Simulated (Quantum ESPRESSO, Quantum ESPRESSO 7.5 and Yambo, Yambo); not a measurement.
**Beyond one shot: Cu2O (Cuprite)**

Wanted: G0W0 and self-consistent gaps of Cu2O (Cuprite).

Program: Quantum ESPRESSO 7.5 and Yambo 5.3.0. Level of theory: LDA and many-body steps on it, plane waves. Results are calculated unless marked as measured.

The database entry behind the starting cell differs from later determinations by our own check (0.1 to 0.3 % short, probably kX units), so it need not match the best structure at ambient conditions.

In doubt: a PseudoDojo file used here is known to give poor structures and forces, which bears on pressures, cells, forces and phonons.

### 1. Set-up

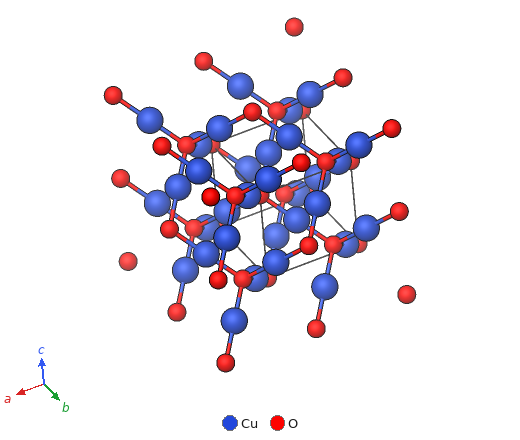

Start, viewed from a free direction; copper blue, oxygen red. 2×2×2 cells are drawn. Bonds to atoms that aren't drawn are left out. Some periodic images of atoms are drawn too.

The cell and positions come from the Crystallography Open Database and are kept as given unless a step says otherwise.

### 2. Empty states on the mesh, 4×4×4 mesh, 125 bands

This step: Quantum ESPRESSO 7.5; DFT, LDA, plane waves, norm-conserving pseudopotentials.

The sums over transitions need many empty states on a uniform mesh; this step solves for them.

pw.in

```
&control
  calculation = 'nscf'
  prefix = 'x'
  outdir = 'o'
  pseudo_dir = 'pseudo'
/
&system
  ibrav = 0
  nat = 6
  ntyp = 2
  ecutwfc = 76.0
  nbnd = 125
  force_symmorphic = .true.
/
&electrons
  conv_thr = 1e-9
  electron_maxstep = 80
  diago_full_acc = .true.
  diago_thr_init = 5e-6
/
ATOMIC_SPECIES
  Cu 63.546 Cu.upf
  O 15.999 O.upf
CELL_PARAMETERS angstrom
  4.2600000000 0.0000000000 0.0000000000
  0.0000000000 4.2600000000 0.0000000000
  0.0000000000 0.0000000000 4.2600000000
ATOMIC_POSITIONS crystal
  Cu 0.2500000000 0.2500000000 0.2500000000
  Cu 0.2500000000 0.7500000000 0.7500000000
  Cu 0.7500000000 0.7500000000 0.2500000000
  Cu 0.7500000000 0.2500000000 0.7500000000
  O 0.0000000000 0.0000000000 0.0000000000
  O 0.5000000000 0.5000000000 0.5000000000
K_POINTS automatic
  4 4 4 0 0 0
```

Started as:

```console
$ OMP_NUM_THREADS=1 mpirun -n 4 pw.x -nk 4 -in pw.in > pw.out
```

What it wrote:

```text
Program PWSCF v.7.5 starts

     This program is part of the open-source Quantum ESPRESSO suite
     for quantum simulation of materials; please cite
         "P. Giannozzi et al., J. Phys.:Condens. Matter 21 395502 (2009);
         "P. Giannozzi et al., J. Phys.:Condens. Matter 29 465901 (2017);
         "P. Giannozzi et al., J. Chem. Phys. 152 154105 (2020);
     in publications or presentations arising from this work. More details at

     Atomic positions and unit cell read from directory:
     o/x.save/

     Message from routine setup:
[...]
38.2957  38.2957  38.3545  38.3545  38.6197  38.6197  41.9026  41.9026
     [... 4 further rows ...]
    59.6124  59.6124  60.7822  60.7822  61.6995  61.6995  61.8594  61.8594
    62.9676  62.9676  63.1961  63.1961  63.7948

          k = 0.0000 0.2500 0.2500 (  5866 PWs)   bands (ev):

     [... further k-points ...]

     highest occupied, lowest unoccupied level (ev):    10.9200   11.4279

     XML data file, pseudopotentials, collected wavefunctions

=------------------------------------------------------------------------------=
   JOB DONE.
=------------------------------------------------------------------------------=
```

It took 16 s on 4 MPI ranks of Arm Neoverse V1, shared host; peak memory 0.47 GiB.

Numbers from this step:

```
gap                                                           : 0.5079 eV
k of the valence top                                          : 0, 0, 0
k of the conduction bottom                                    : 0, 0, 0
least direct gap                                              : 0.5079 eV
k points computed                                             : 10
lowest point of the top converged band, above the valence top : 52.5594 eV
```

On this mesh the gap is 0.508 eV.

The density comes from a self-consistent run that is not shown.

### 3. Conversion and set-up

This step: Yambo 5.3.0; conversion and set-up on LDA, plane waves, norm-conserving pseudopotentials.

The states are converted to the many-body program's format and the q mesh is built.

Started as:

```console
$ (cd o/x.save; p2y > p2y.log; mv SAVE ../..); yambo > setup.log
```

What it wrote:

```text
 Yambo, version 5.3.0

 [02] CORE Variables Setup
 =========================

  [02.01] Unit cells
  ==================

  Cell kind             :  CUB
  Atoms in the cell     :  Cu  O
  number of Cu atoms    :   4
  number of O  atoms    :  2

  List of atomic masses
  Mass of Cu    :  63.54600
  Mass of O     :  15.99900

  List of atomic coordinates    : [cc]
  Cu1       :  2.012558  2.012558  2.012558  order 1
  Cu2       :  2.012558  6.037675  6.037675  order 2
  Cu3       :  6.037675  6.037675  2.012558  order 3
  Cu4       :  6.037675  2.012558  6.037675  order 4
[...]
IBZ Q-points                                      :  10
 BZ  Q-points                                      :   64

 K/Q-points units:
 rlu = crystal or reduced units; cc = cartesian coordinates; iku = interal k-units

 Q [ 1]         [rlu]:  0.000000  0.000000  0.000000
 Q [ 2]         [rlu]:  0.000000  0.000000  0.250000
 Q [ 3]         [rlu]:  0.000000  0.000000 -0.500000
[...]
Q [ 8]         [rlu]:  0.250000  0.250000 -0.500000
 Q [ 9]         [rlu]:  0.250000 -0.500000 -0.500000
 Q [10]         [rlu]: -0.500000 -0.500000 -0.500000

  [03.01] X indexes
  =================

   [03.01.01] Sigma indexes
   ========================

 [06] Game Over & Game summary
```

### 4. G0W0

Now the one-shot GW correction: screening in the RPA, then the self-energy of the levels asked for.

This step: G0W0 on LDA, plane waves, norm-conserving pseudopotentials.

gw1.in

```
HF_and_locXC
gw0
dyson
ppa
em1d
rim_cut
RandQpts= 1000000
RandGvec= 1 RL
EXXRLvcs= 76 Ry
VXCRLvcs= 304 Ry
Chimod= "HARTREE"
% BndsRnXp
 1 | 125 |
%
NGsBlkXp= 7 Ry
% LongDrXp
 1 | 1 | 1 |
%
% GbndRnge
 1 | 125 |
%
DysSolver= "n"
ExtendOut
PPAPntXp= 27.21138 eV
% QPkrange
 1 | 10 | 35 | 52 |
%
```

Started as:

```console
$ OMP_NUM_THREADS=1 mpirun -n 4 yambo -F gw1.in -J gw1 -C gw1 > gw1.log
```

What it wrote:

```text
 Yambo, version 5.3.0

 [02] CORE Variables Setup
 =========================

  [... cell, symmetries and grids as in the set-up ...]

  [02.05] Energies & Occupations
  ==============================

  [X] === General ===
  [X] Electronic Temperature                        :  0.000000  0.000000 [eV K]
  [X] Bosonic    Temperature                        :  0.000000  0.000000 [eV K]
  [X] Finite Temperature mode                       : no
  [X] El. density                                   :  0.11383E+25 [cm-3]
  [X] Fermi Level                                   :  10.91997 [eV]

  [X] === Gaps and Widths ===
  [X] Conduction Band Min                           :  0.507930 [eV]
  [X] Valence Band Max                              :  0.000000 [eV]
  [X] Filled Bands                                  :   44
  [X] Empty Bands                                   :   45  125
  [X] Direct Gap                                    :  0.507930 [eV]
  [X] Direct Gap localized at k                     :  1
  [X] Indirect Gap                                  :  0.507930 [eV]
  [X] Indirect Gap between kpts                     :  1  1
  [X] Last valence band width                       :  0.668997 [eV]
  [X] 1st conduction band width                     :  1.887454 [eV]

 [03] Transferred momenta grid and indexing
 ==========================================

 IBZ Q-points                                      :  10
 BZ  Q-points                                      :   64

 K/Q-points units:
 rlu = crystal or reduced units; cc = cartesian coordinates; iku = interal k-units

 Q [ 1]         [rlu]:  0.000000  0.000000  0.000000
 Q [ 2]         [rlu]:  0.000000  0.000000  0.250000
 Q [ 3]         [rlu]:  0.000000  0.000000 -0.500000
 Q [ 4]         [rlu]:  0.000000  0.250000  0.250000
 Q [ 5]         [rlu]:  0.000000  0.250000 -0.500000
 Q [ 6]         [rlu]:  0.000000 -0.500000 -0.500000
 Q [ 7]         [rlu]:  0.250000  0.250000  0.250000
 Q [ 8]         [rlu]:  0.250000  0.250000 -0.500000
 Q [ 9]         [rlu]:  0.250000 -0.500000 -0.500000
 Q [10]         [rlu]: -0.500000 -0.500000 -0.500000

 [04] Coloumb potential Random Integration (RIM)
 ===============================================

  [04.01] RIM initialization
  ==========================

  * Diagonal components only detected *

  8 x (sBL volume)        :  0.059433 [a.u.]
  sBZ random points       :  1000000
  Points outside the sBZ  :   7992674
  RL volume               :  0.475460 [a.u.]
  Integrated volume       :  0.475896 [a.u.]

  [04.02] RIM integrals
  =====================

  Gamma point sphere radius             :  0.070788 [a.u.]
  Points outside the sphere             :   799758
  [Int_sBZ(q=0) 1/q^2]*(Vol_sBZ)^(-1/3) =:  7.677921
                                 should be <:  7.795600

  Summary of Coulomb integrals for non-metallic bands |Q|[au] RIM/Bare

  Q [1] 0.100000E-4 0.984904 * Q [2] 0.195124 1.050352
  Q [4] 0.275947 1.049366 * Q [7] 0.337965 1.034451
  Q [3] 0.390249 1.019613 * Q [5] 0.436311 1.017741
  Q [8] 0.477955 1.015471 * Q [6] 0.551895 1.012059
  Q [9] 0.585373 1.010860 * Q [10] 0.675930 1.008585

 [05] Dipoles
 ============

  [05.01] Setup: observables and procedures
  =========================================

  [WARNING] [x,Vnl] slows the Dipoles computation. To neglect it rename the ns.kb_pp file

 [06] Dynamic Dielectric Matrix (PPA)
 ====================================

 [WR./gw1//ndb.pp]---------------------------------------------------------------
  Brillouin Zone Q/K grids (IBZ/BZ)                :   10   64   10   64
  RL vectors                                       :   7153 [WF]
  Coulomb cutoff potential                         : none
  Electronic Temperature                           :  0.000000 [K]
  Bosonic    Temperature                           :  0.000000 [K]
  PPA    diel. fun.  energies                      : Slater exchange(X)+Perdew & Wang(C)
  wavefunctions                                    : Slater exchange(X)+Perdew & Wang(C)
  Global Gauge                                     : length
  X matrix size                                    :  179
  X band range                                     :    1  125
  X e/h energy range                               : -1.000000 -1.000000 [eV]
  X Time ordering                                  : R
  X Hxc Kernel                                     : HARTREE
  X Drude frequency                                :  0.000000  0.000000
  X poles                                          :  100.0000 [o/o]
  RL vectors in the sum                            :   7153
  [r,Vnl] included                                 : yes
  Field direction                                  :  0.577350E-5  0.577350E-5  0.577350E-5
  BZ energy Double Grid                            : no
  BZ energy DbGd points                            : 0
  BZ Q point size factor                           : -1.000000
  X Optical Averaged directions                    : none

 [07] Local Exchange-Correlation + Non-Local Fock
 ================================================

 [VXC] Plane waves :   46753
 [EXS] Plane waves :   5887

 QP @ state[ 1 ] K range:   1  10
 QP @ state[ 1 ] b range:   35   52

 [xc] Functional : Slater exchange(X)+Perdew & Wang(C)
 [xc] LIBXC used to calculate xc functional
  PP Number of Atomic Species                      :  2
  NLCC RL compoments                               :   46753
  PP Number of Atomic Species                      :  2
  NLCC RL compoments                               :   46753

 [xc] E_xc :  -76.19105 [Ha]
      E_xc :  -152.3821 [Ry]

  Local XC kind (lXC) : Slater exchange(X)+Perdew & Wang(C)
  Non-Local XC kind (nlXC) : Hartree-Fock

  Corrections @ K [1] :  [eV]
 <35|nlXC|35> = -39.92177 -0.30170E-17 <35|lXC|35> = -31.20513  0.37763E-15
 <36|nlXC|36> = -40.98186  0.14529E-17 <36|lXC|36> = -31.75836  0.18882E-15
 <37|nlXC|37> = -40.98187 -0.16869E-17 <37|lXC|37> = -31.75835  0.000000
 <38|nlXC|38> = -40.98192 -0.12833E-16 <38|lXC|38> = -31.75837  0.37763E-15
 <39|nlXC|39> = -40.55246  0.20027E-17 <39|lXC|39> = -31.87947 -0.18882E-15
 <40|nlXC|40> = -40.55243 -0.33831E-17 <40|lXC|40> = -31.87946  0.37763E-15
[...]
Corrections @ K [2] :  [eV]
[...]
Corrections @ K [3] :  [eV]
[...]
Corrections @ K [4] :  [eV]
[...]
Corrections @ K [5] :  [eV]
[...]
[... 4 further k-points ...]
  Corrections @ K [10] :  [eV]
[...]
<50|nlXC|50> = -15.43154 -0.70143E-19 <50|lXC|50> = -20.84895  0.94408E-16
 <51|nlXC|51> = -5.348813  0.18067E-18 <51|lXC|51> = -11.08311  0.000000
 <52|nlXC|52> = -8.288805 -0.39819E-18 <52|lXC|52> = -15.49568  0.70806E-16

  [07.01] Hartree-Fock occupations report
  =======================================

  [Hartree-Fock] === General ===
  [Hartree-Fock] Electronic Temperature             :  0.000000  0.000000 [eV K]
  [Hartree-Fock] Bosonic    Temperature             :  0.000000  0.000000 [eV K]
  [Hartree-Fock] Finite Temperature mode            : no
  [Hartree-Fock] El. density                        :  0.11383E+25 [cm-3]
  [Hartree-Fock] Fermi Level                        :  10.91997 [eV]

  [Hartree-Fock] === Gaps and Widths ===
  [Hartree-Fock] Conduction Band Min                :  2.893948 [eV]
  [Hartree-Fock] Valence Band Max                   : -5.896970 [eV]
  [Hartree-Fock] Filled Bands                       :   44
  [Hartree-Fock] Empty Bands                        :   45  125
  [Hartree-Fock] Direct Gap                         :  8.790919 [eV]
  [Hartree-Fock] Direct Gap localized at k          :  1
  [Hartree-Fock] Indirect Gap                       :  8.790919 [eV]
  [Hartree-Fock] Indirect Gap between kpts          :  1  1
  [Hartree-Fock] Last valence band width            :  1.330171 [eV]
  [Hartree-Fock] 1st conduction band width          :  3.690982 [eV]

 [08] Dyson equation: Newton solver
 ==================================

  [08.01] G0W0 (W PPA)
  ====================

  [  GW  ] Bands range     :    1  125
  [GW/PPA] G damping       :  0.100000 [eV]

  QP @ state[ 1 ] K range:   1  10
  QP @ state[ 1 ] b range:   35   52

   Sc/G bands                                       :    1  125
   Sc/G damping                                     :  0.100000 ev
   Sc bands terminator                              : no
   Sx RL components                                 :   5887

   QP @ state[ 1 ] K range                          :   1  10
   QP @ state[ 1 ] b range                          :   35   52
   GF energies kind                                 : Slater exchange(X)+Perdew & Wang(C)
   GF WF`s kind                                     : Slater exchange(X)+Perdew & Wang(C)
   Xs energies kind                                 : Slater exchange(X)+Perdew & Wang(C)
   Xs WF`s kind                                     : Slater exchange(X)+Perdew & Wang(C)

 [11] Game Over & Game summary
```

This step gave:

| Item | Value |
| --- | --- |
| G0W0 gap on the mesh | 1.332 eV |
| starting gap on the mesh | 0.5079 eV |
| k of the valence top | 0, 0, 0 |
| k of the conduction bottom | 0, 0, 0 |
| least direct G0W0 gap on the computed points | 1.332 eV |
| Z at the valence top | 0.7336 |
| Z at the conduction bottom | 0.7433 |

The gap on the mesh goes from 0.51 eV to 1.33 eV, a correction of +0.82 eV.

### 5. evGW0, cycle 1

This step: evGW0 on LDA, plane waves, norm-conserving pseudopotentials.

gw2.in, as its differences from gw1.in of step 4:

```diff
@@ -27 +27,2 @@
 %
+GfnQPdb= "E < ./gw1/ndb.QP"
```

Started as:

```console
$ OMP_NUM_THREADS=1 mpirun -n 4 yambo -F gw2.in -J gw2,gw1_W -C gw2 > gw2.log
```

What it wrote:

```text
 Yambo, version 5.3.0

 [02] CORE Variables Setup
 =========================

  [... cell, symmetries and grids as in the set-up ...]

  [02.05] Energies & Occupations
  ==============================

  [X] === General ===
  [X] Electronic Temperature                        :  0.000000  0.000000 [eV K]
  [X] Bosonic    Temperature                        :  0.000000  0.000000 [eV K]
  [X] Finite Temperature mode                       : no
  [X] El. density                                   :  0.11383E+25 [cm-3]
  [X] Fermi Level                                   :  10.91997 [eV]

  [X] === Gaps and Widths ===
  [X] Conduction Band Min                           :  0.507930 [eV]
  [X] Valence Band Max                              :  0.000000 [eV]
  [X] Filled Bands                                  :   44
  [X] Empty Bands                                   :   45  125
  [X] Direct Gap                                    :  0.507930 [eV]
  [X] Direct Gap localized at k                     :  1
  [X] Indirect Gap                                  :  0.507930 [eV]
  [X] Indirect Gap between kpts                     :  1  1
  [X] Last valence band width                       :  0.668997 [eV]
  [X] 1st conduction band width                     :  1.887454 [eV]

 [03] Transferred momenta grid and indexing
 ==========================================

 IBZ Q-points                                      :  10
 BZ  Q-points                                      :   64

 K/Q-points units:
 rlu = crystal or reduced units; cc = cartesian coordinates; iku = interal k-units

 Q [ 1]         [rlu]:  0.000000  0.000000  0.000000
 Q [ 2]         [rlu]:  0.000000  0.000000  0.250000
 Q [ 3]         [rlu]:  0.000000  0.000000 -0.500000
[...]
[G+QP] Direct Gap                                 :  1.331964 [eV]
  [G+QP] Direct Gap localized at k                  :  1
  [G+QP] Indirect Gap                               :  1.331964 [eV]
  [G+QP] Indirect Gap between kpts                  :  1  1
  [G+QP] Last valence band width                    :  0.706706 [eV]
  [G+QP] 1st conduction band width                  :  1.766406 [eV]

  [coarse-grid] Minimum Bare Gap        [ev]:  0.507930
  [coarse-grid] Minimum Gap Correction  [ev]:  0.824034

  Eqp @ K [ 1]
  -127.3723 -127.3702 -127.3702 -127.3702  -79.3209  -79.3048  -79.3048  -79.3048
  -78.99336 -78.99336 -78.98351 -78.98351 -78.98351 -78.98214 -78.98214 -78.98214
  -22.75601 -21.83944  -8.41600  -8.41600  -8.41600  -5.59730  -5.57971  -5.57971
[...]
Eqp @ K [ 2]
[...]
Eqp @ K [ 3]
[...]
Eqp @ K [ 8]
[...]
Eqp @ K [ 9]
[...]
[... 9 further rows ...]
   25.28313  25.28313  28.80155  31.90016  31.90016  31.90016  32.31334  32.31334
   32.80310  32.80310  32.80310  34.05352  34.61034  34.61034  34.70018  34.70018

 [07] Dipoles
 ============

  [07.01] Setup: observables and procedures
  =========================================

 [08] Dynamic Dielectric Matrix (PPA)
 ====================================

   Sc/G bands                                       :    1  125
   Sc/G damping                                     :  0.100000 ev
   Sc bands terminator                              : no
   Sx RL components                                 :   5887

   QP @ state[ 1 ] K range                          :   1  10
   QP @ state[ 1 ] b range                          :   35   52
   GF energies kind                                 : Slater exchange(X)+Perdew & Wang(C)+ E < ./gw1/ndb.QP + @E Fit
   GF WF`s kind                                     : Slater exchange(X)+Perdew & Wang(C)
   Xs energies kind                                 : Slater exchange(X)+Perdew & Wang(C)
   Xs WF`s kind                                     : Slater exchange(X)+Perdew & Wang(C)

 [13] Game Over & Game summary
```

Numbers from this step:

```
quasiparticle gap on the mesh                         : 1.440 eV
gap of the density functional on the mesh             : 0.5079 eV
k of the valence top                                  : 0, 0, 0
k of the conduction bottom                            : 0, 0, 0
least direct quasiparticle gap on the computed points : 1.440 eV
Z at the valence top                                  : 0.7377
Z at the conduction bottom                            : 0.7536
```

Against G0W0 in Yambo (4×4×4 mesh, 125 bands, screening to 95.2 eV, Godby-Needs plasmon pole), the gap moves by +0.108 eV.

The program's own table gives 1.643 eV, which is too large where the input levels are shifted: this version takes Σc at the unshifted level E₀, yet steps from the shifted one. The value above is the Newton step from E₀, E₀ + Z(Σc + Σx − Vxc), rebuilt from the printed columns.

(Continued in part 2 of 2.)

[Paths, hosts, dates, memory and timing lines, banners, echoed tables and standing remarks are left out of the program output.]

[Logs are printed without paths, hosts, clocks, repeated set-up lines and the standing remarks that a program may print on its own settings, such as how far it seeks lower states.]

[Runs of the session that timed out or met a known fault of the program may be left out.]

[Hosts, paths, dates, database ids (printed as entryN), source tags and the programs' standing remarks are cut or masked in the printed files.]
